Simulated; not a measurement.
# SrGe2Pd2: single-point calculation

SrGe2Pd2 (I4/mmm, 5 atoms in the cell), computed with DFT, PBE, plane waves, PAW, no spin polarisation.

The structure derives from a Materials Project entry.

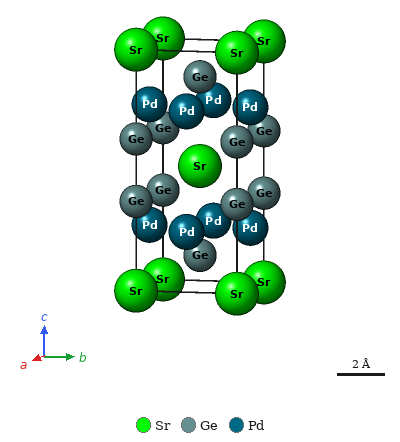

Figure 1. The input geometry (spheres-only view of the cell 2 times as large as that of the calculation, set on its symmetry axes, seen slightly off an axis).

## Input
```yaml
crystal:
  lattice:
    - [-2.2233126059, 2.2233126059, 5.1661972896]
    - [2.2233126059, -2.2233126059, 5.1661972896]
    - [2.2233126059, 2.2233126059, -5.1661972896]
  atoms:
    - { symbol: Sr, position: [0.0, 0.0, 0.0] }
    - { symbol: Ge, position: [0.6296168136, 0.6296168136, 0.0] }
    - { symbol: Ge, position: [0.3703831864, 0.3703831864, 0.0] }
    - { symbol: Pd, position: [0.25, 0.75, 0.5] }
    - { symbol: Pd, position: [0.75, 0.25, 0.5] }
basis:
  ecutwfc: 420
kpoints:
  mp_grid: { grid: [6, 6, 6] }
  band_path:
    path:
      - [[0.0, 0.0, 0.0], [0.0, 0.0, 0.5], [0.25, 0.25, 0.25], [0.0, 0.5, 0.0], [0.0, 0.0, 0.0], [0.5, 0.5, -0.5], [0.29630193, 0.70369807, -0.29630193]]
      - [[-0.29630193, 0.29630193, 0.29630193], [0.0, 0.0, 0.0]]
      - [[0.0, 0.0, 0.5], [-0.09260386, 0.09260386, 0.5]]
      - [[0.5, 0.5, -0.09260386], [0.5, 0.5, -0.5]]
    npoints: 14
hamiltonian:
  xc: pbe
scf:
  occupations: { method: fermi_dirac, width: 0.15 }
  n_extra_bands: 12
output:
  forces: true
  stress: true
  eigenvalues: true
  populations: true
  dos: { projected: true, de: 0.02, nscf_kmesh: { grid: [9, 9, 9] } }
  bader: true
  write_density: true
  write_potential: true
  elf: true
  volumetric_format: npy
```

Command:
```bash
dft run input.yaml --threads 1 --pin off --max-ram 2560MiB --backend cpu --events-out ev --progress --plain --runs-dir out
```

## Output
```
scf.n_extra_bands = 12 over 37 filled bands (N_el = 74.0): the run solves 49 bands
Engine: dft, aarch64-unknown-linux-gnu
Pseudopotentials: kind: paw
Pseudopotential: Sr, paw, valence charge 10, recommended cutoff 420 eV (normal), Sr.paw
Pseudopotential: Ge, paw, valence charge 14, recommended cutoff 420 eV (normal), Ge.paw
Pseudopotential: Pd, paw, valence charge 18, recommended cutoff 420 eV (normal), Pd.paw
Functional definition: PBE
  parameter kappa = 0.804
  parameter beta = 0.06672455060314922
  exchange = pbe_x(kappa = kappa, mu = beta*pi^2/3)
  correlation = pbe_c(beta = beta)
Crystal: 5 atoms, lattice volume = 102.149 Å³
Basis set: ecut = 420 eV, 2017 PW (Γ), exchange–correlation on 90×90×90 points (8 copies of the dense FFT grid, shifted against one another)
Bands: 49, of which v1, the nominal top of the filled ones, is band 37 counted from 1 (36 counted from 0)
Symmetry: 16 space group operations
Space group: I4/mmm (ITA 139), of the structure as read, at distance tolerance 4.7e-5 Å
k-points: 30 of 216
Non-local potential: Sr, projectors of the file, l = 0: 3, l = 1: 2, l = 2: 2
Non-local potential: Ge, projectors of the file, l = 0: 2, l = 1: 2, l = 2: 3, l = 3: 1
Non-local potential: Pd, projectors of the file, l = 0: 2, l = 1: 2, l = 2: 2, l = 3: 1
PAW form: soft (Blöchl's): semilocal exchange-correlation on the pseudo side does not see the compensation charge
PAW one-centre angular grid: Sr, 110 points (default); XC on 64 Gauss nodes
PAW one-centre angular grid: Ge, 590 points (default); XC on 64 Gauss nodes
PAW one-centre angular grid: Pd, 590 points (default); XC on 64 Gauss nodes
Initial density: superposition of atomic densities (neutral atoms: chi_scale 0, normalization atom), corrected by the library's trained network
Initial wavefunctions: pseudopotential atomic-orbital guess
Functional: x = pbe(κ = 0.804, μ = 0.2195149727645171), c = pbe(β = 0.06672455060314922)
SCF iter   1: F=—  HF=-26083.518045 eV  |F-HF|=—  |Δ(HF+E_count)|=         —  Δρ=2.44e-3  dr2=9.79e-3  ethr=1.77e-3  ⟨swp⟩=7.6  Hψ=6297  notcnv=0  defer=20
preconditioner: auto → Kerker (q_TF=auto, 2.586 Å⁻¹)  [metal: Δε(μ)=0.030 eV  Ē_g=17.340 eV  σ=0.150 eV  W_gap=0.05  n_scr=32 (ndim 8)  ℏωp=27.5 eV  f_vac=0.000  D(μ)=2.82/eV (n_scr^D=14)]
SCF iter   2: F=—  HF=-26083.523656 eV  |F-HF|=—  |Δ(HF+E_count)|=   5.61e-3  Δρ=9.93e-4  dr2=1.10e-3  ethr=1.32e-5  ⟨swp⟩=2.0  Hψ=2076  notcnv=0  defer=20
SCF iter   3: F=—  HF=-26083.523721 eV  |F-HF|=—  |Δ(HF+E_count)|=   6.45e-5  Δρ=6.08e-4  dr2=5.42e-4  ethr=1.48e-6  ⟨swp⟩=1.2  Hψ=1450  notcnv=0  defer=20
SCF iter   4: F=—  HF=-26083.523681 eV  |F-HF|=—  |Δ(HF+E_count)|=   3.96e-5  Δρ=1.40e-4  dr2=3.06e-5  ethr=7.33e-7  ⟨swp⟩=2.0  Hψ=1862  notcnv=0  defer=20
SCF iter   5: F=—  HF=-26083.523766 eV  |F-HF|=—  |Δ(HF+E_count)|=   8.54e-5  Δρ=5.66e-5  dr2=4.55e-6  ethr=4.13e-8  ⟨swp⟩=2.0  Hψ=2260  notcnv=0  defer=20
SCF iter   6: F=—  HF=-26083.523765 eV  |F-HF|=—  |Δ(HF+E_count)|=   1.04e-6  Δρ=2.88e-5  dr2=2.01e-6  ethr=6.15e-9  ⟨swp⟩=2.0  Hψ=1859  notcnv=0  defer=20
SCF iter   7: F=—  HF=-26083.523765 eV  |F-HF|=—  |Δ(HF+E_count)|=   2.29e-7  Δρ=1.33e-5  dr2=4.55e-7  ethr=2.72e-9  ⟨swp⟩=2.2  Hψ=1733  notcnv=0  defer=20
SCF iter   8: F=-26083.523765 eV  HF=-26083.523765 eV  |F-HF|=6.96e-8  |Δ(HF+E_count)|=   7.30e-8  Δρ=4.92e-6  dr2=7.96e-8  ethr=1.35e-10  ⟨swp⟩=13.6  Hψ=10616  notcnv=0
SCF 1 converged in 8 iterations: F = -26083.523765 eV  dr2 = 7.96e-8
  greatest PAW one-centre occupation: 0.999 electrons in one spin orbital (limit 2), on the Pd atom at site 4 (counted from 0), in its partial waves of l = 0
```

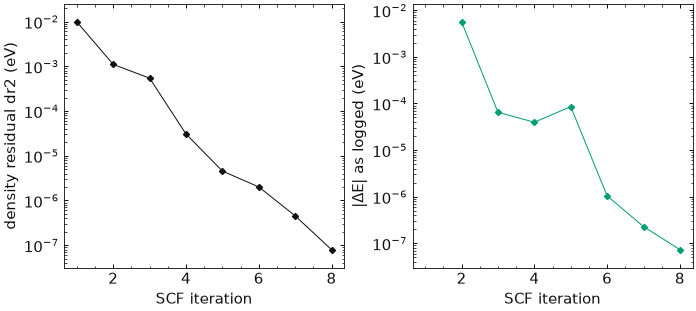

Figure 2. Convergence of the self-consistent field: density residual dr2 and size of the energy change against the SCF iteration. The residual falls at every step.

```
NSCF: frozen V_eff on 130 k-points
NSCF: frozen V_eff on 75 k-points
SCF converged after 8 iterations
Free energy (F): -26083.523765 eV
Harris-Foulkes:  -26083.523765 eV  (|F-HF|=6.96e-8)
Internal energy: -26083.319016 eV  (E = F + TS)
E sigma→0 (E₀):  -26083.421391 eV
Entropy (-TS):   -0.204749 eV (-40.950 meV/atom)
Fermi energy:    12.590907 eV
--- Per-component energies (eV) ---
  E_band       = -783.110451
  E_kinetic    = 1497.133399
  E_local      = -10638.717702  (includes V_loc(G=0)·N_el)
  E_nonlocal   = 1471.376649
  E_hartree    = 4464.242636
  E_xc         = -663.128185
  E_vxc        = -716.317080  (∫ρ·V_xc dr)
  E_paw        = -14234.718094  (= ΣΔE_a)
  E_vpaw       = -1325.093937  (= ΣTr[D̂ρ^β])
  E_aug_tail   = 0.000989  (compensation charges beyond the density's cutoff)
  E_ewald      = -7979.508708
  E_smearing   = -0.204749  (= −TS)
  E_closure    = -0.000000  (closes the sum)
  Σ components = -26083.523765   (vs F -26083.523765, Δ=0.00e0)
--- Forces (eV/Å), atoms counted from 1 ---
  atom   1  Sr     0.00000000     0.00000000     0.00000000
  atom   2  Ge    -0.00000000    -0.00000000    -0.00005011
  atom   3  Ge     0.00000000     0.00000000     0.00005011
  atom   4  Pd    -0.00000000    -0.00000000     0.00000000
  atom   5  Pd     0.00000000     0.00000000    -0.00000000
  max |Σ_I F_I| component: 2.43e-17 eV/Å
--- Stress (GPa, compression-positive) ---
       -0.001183      -0.000000       0.000000
       -0.000000      -0.001183       0.000000
        0.000000       0.000000      -0.000655
  P = ⅓ Tr σ = -0.0010 GPa (-0.010 kbar)
--- Band table (eV; the first three rows and the last of 30) ---
  k-point 0: bands = ["-72.0631", "-72.0576", "-37.8349", "-37.8349", "-37.7892", "-37.7892", "-37.7852", "-37.7763", "-22.4607", "-11.8374", "-11.7939", "-11.7939", "-11.7531", "-11.7531", "-11.7499", "-11.7471", "-11.7387", "-11.7291", "-11.7235", "-4.5105", "-4.5105", "-4.5103", "2.1734", "4.6717", "7.4089", "8.3670", "8.3670", "8.5162", "9.6485", "9.6485", "9.7500", "10.0727", "10.3155", "10.8364", "11.0947", "11.8057", "11.8057", "13.6888", "14.4538", "14.4538", "15.8055", "16.5560", "17.0480", "17.2100", "17.9746", "19.2198", "19.2198", "20.7145", "21.2692"]
  k-point 1: bands = ["-72.0624", "-72.0583", "-37.8362", "-37.8225", "-37.8020", "-37.7882", "-37.7840", "-37.7773", "-22.4590", "-11.8376", "-11.7953", "-11.7946", "-11.7543", "-11.7532", "-11.7496", "-11.7462", "-11.7383", "-11.7297", "-11.7232", "-4.5407", "-4.5295", "-4.5061", "2.4928", "4.7170", "7.6293", "8.1245", "8.5774", "8.7807", "9.0654", "9.4012", "9.9609", "10.0764", "10.1541", "10.4404", "10.6845", "11.7431", "11.9732", "12.7829", "13.3125", "16.0083", "16.5144", "16.8091", "17.9049", "18.1543", "18.5704", "18.5953", "19.2101", "19.3261", "20.8000"]
  k-point 2: bands = ["-72.0610", "-72.0596", "-37.8388", "-37.8274", "-37.7976", "-37.7861", "-37.7817", "-37.7795", "-22.4557", "-11.8378", "-11.7986", "-11.7960", "-11.7565", "-11.7534", "-11.7489", "-11.7445", "-11.7371", "-11.7312", "-11.7226", "-4.5828", "-4.5676", "-4.4979", "3.0614", "4.8163", "7.4776", "8.2265", "8.7575", "8.9433", "8.9767", "9.2740", "9.6848", "9.8386", "10.0642", "10.1838", "10.3423", "11.8770", "11.9237", "11.9410", "12.4966", "16.1279", "16.6810", "17.0207", "17.9123", "17.9706", "18.1850", "19.1625", "20.7832", "20.8474", "21.4506"]
  k-point 29: bands = ["-72.0631", "-72.0576", "-37.8349", "-37.8349", "-37.7892", "-37.7892", "-37.7853", "-37.7762", "-22.4602", "-11.8383", "-11.7958", "-11.7958", "-11.7524", "-11.7511", "-11.7511", "-11.7447", "-11.7343", "-11.7335", "-11.7224", "-4.5399", "-4.5093", "-4.5093", "3.0666", "3.4546", "7.5489", "8.4018", "8.4018", "8.5322", "9.0823", "9.4593", "9.4593", "9.7302", "10.3163", "11.0946", "11.7125", "11.7125", "14.0856", "14.0921", "14.8838", "15.3992", "16.3340", "16.3340", "16.8329", "17.1594", "17.6832", "17.6832", "18.7309", "18.7309", "18.8463"]
--- Löwdin populations: 5 sites ---
  site symbol       q [e]
     0     Sr      8.4817
     1     Ge     15.0977
     2     Ge     15.0977
     3     Pd     17.3359
     4     Pd     17.3359
  spilling = 0.008799 (of n_electrons = 74.000000)
--- Bader charges: 5 sites ---
  site symbol  charge [e]  shift [e]
     0     Sr      1.3707     0.0000
     1     Ge     -0.1082     0.0008
     2     Ge     -0.1082     0.0008
     3     Pd     -0.5772     0.0008
     4     Pd     -0.5772     0.0008
  estimated error of the sums over rays = 6.9e-4 e
```

## File bader_charges.tsv
```
# site	symbol	x_ang	y_ang	z_ang	partial_charge_e	electrons	volume_ang3	relative_density_drop	shared_charge_e	partial_wave_shift_e
# quadrature_error_electrons = 6.9e-4
0	Sr	0.0000	0.0000	0.0000	1.37073	36.62927	18.88	-	1.37073	0.00000
1	Ge	0.0000	0.0000	6.5054	-0.10816	32.10816	20.27	-	-0.10816	0.00082
2	Ge	0.0000	0.0000	3.8269	-0.10818	32.10818	20.27	-	-0.10818	0.00082
3	Pd	2.2233	0.0000	2.5831	-0.57720	46.57720	21.36	-	-0.57720	0.00082
4	Pd	0.0000	2.2233	2.5831	-0.57719	46.57719	21.36	-	-0.57719	0.00082
```

## Results in brief

```json
{"quantity": "outcome", "value": "converged"}
{"quantity": "space group (tolerance 0.01 Å)", "value": "I4/mmm (139)"}
{"quantity": "electrons treated", "value": "74"}
{"quantity": "free energy", "value": "−26083.5238 eV"}
{"quantity": "Fermi energy", "value": "12.591 eV"}
{"quantity": "gap on the k-point mesh", "value": "none (metallic)"}
{"quantity": "pressure", "value": "0.00 GPa"}
{"quantity": "largest force (length of the vector)", "value": "under 0.001 eV/Å"}
{"quantity": "hardware", "value": "1 thread of Arm Neoverse V1, 24 GiB of memory available, shared host"}
{"quantity": "wall time", "value": "89 s"}
{"quantity": "peak memory", "value": "0.61 GiB"}
```

## Remarks

These settings are looser than, or depart from, a standard set-up, so the numbers are not reference values for this system. Results for this metal are sensitive to the k-point mesh.
